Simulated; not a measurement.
# AlCo (Pm-3m): energy less the reference against volume, fitted and tested on a withheld row

System: AlCo (Pm-3m), 1 Al and 1 Co in the cell. From the study “Phonons of AlCo (Pm-3m) against volume”.

Method: DFT PBEsol, scalar-relativistic, plane waves, PAW; PAW set soft_1. Settings shared by all rows: cutoff 420 eV. The runs are without spin polarisation, although Co often carries a moment. The PAW files were made for PBE; the program adapts parts of them to the functional of the run, but their partial waves stay those of PBE, an approximation that was not tested in this session. Only the zone centre was solved, so an instability at another wavevector cannot show here.

Each row is one cell with its response, relaxed at fixed volume as far as symmetry leaves anything free; energies are extrapolated to zero smearing, and E0 is that at rest; shape and atoms are relaxed in each cell where symmetry leaves them free; all runs use 16×16×16 k points and Methfessel-Paxton smearing of 0.2 eV.

The table, with one value held back:

```tsv
volume (Å³/atom)	energy less the reference (meV/atom)
10.115	81.51
10.34	50.18
10.565	27.17
10.79	?
11.014	2.80
11.127	0.68
11.239	0.00
11.464	2.64
11.689	10.17
11.914	22.11
```

Q: What energy less the reference should the row at volume = 10.79 Å³/atom hold? Fit a suitable law to the other rows.

**Law.** Energy against volume follows the Birch–Murnaghan form, which is a polynomial in the Eulerian strain: third order, a cubic in t = (V/11.127)^(−2/3) − 1. In symbols, E = c0 + c1 t + c2 t² + c3 t³, with energy less the reference in meV/atom.

**Fit.** Least squares on 9 rows gives c0 = 0.68308, c1 = 205.736, c2 = 15506.7 and c3 = 1858.67.

```tsv
volume (Å³/atom)	t	computed	fit	computed − fit
10.115	0.065634	81.51	81.512	-0.002
10.34	0.050119	50.18	50.179	0.001
10.565	0.035156	27.17	27.162	0.008
11.014	0.0068281	2.80	2.811	-0.011
11.127	0	0.68	0.683	-0.003
11.239	-0.0066546	0.00	0.000	0.000
11.464	-0.019695	2.64	2.632	0.008
11.689	-0.032315	10.17	10.165	0.005
11.914	-0.044537	22.11	22.115	-0.005
```

The slope vanishes at t = -0.006642, so the minimum lies at V = 11.127 × (1 + t)^(−3/2) = 11.24 Å³/atom. There B = V d²E/dV² = (4/9)(1 + t)² (d²E/dt²) / V = 193 GPa.

**Prediction.** At volume = 10.79 Å³/atom, t = 0.020715, so the law predicts 11.615 meV/atom. The computed value is 11.62 meV/atom, within one unit of its last digit of the prediction. The row lies between fitted rows, so this is an interpolation. The miss is of the size of the rounding of the printed values.

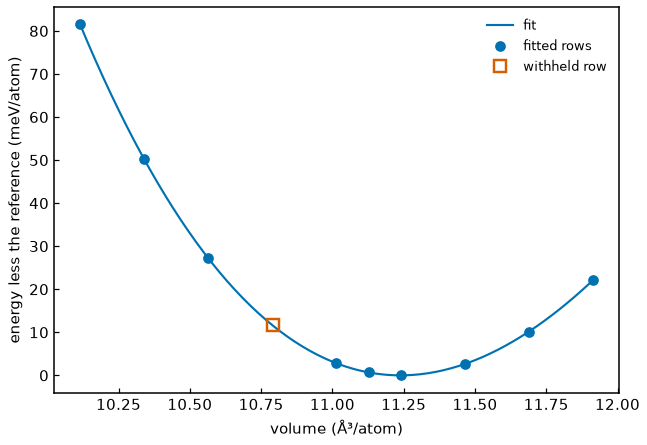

The rows, the fitted law and the withheld row.

Wall times in the study that this comes from, which may hold more runs than are used here (PBEsol, AlCo, 2 atoms, cutoff 420 eV), all on 4 threads of AMD EPYC 7B13 (Zen 3), shared host:

| run | k-mesh | runs | wall time |
| --- | --- | --- | --- |
| cell relaxation | 14×14×14 | 1 | 2.5 s |
| cell relaxation | 16×16×16 | 1 | 2.7 s |
| DFPT phonons | 16×16×16 | 10 | 7 to 7.9 s each |
| SCF | 16×16×16 | 9 | 0.77 to 0.89 s each |

[Logs are printed without paths, hosts, clocks, repeated set-up lines and the standing remarks that a program may print on its own settings, such as how far it seeks lower states.]

[Hosts, paths, dates, database ids (printed as entryN), source tags and the programs' standing remarks are cut or masked in the printed files.]
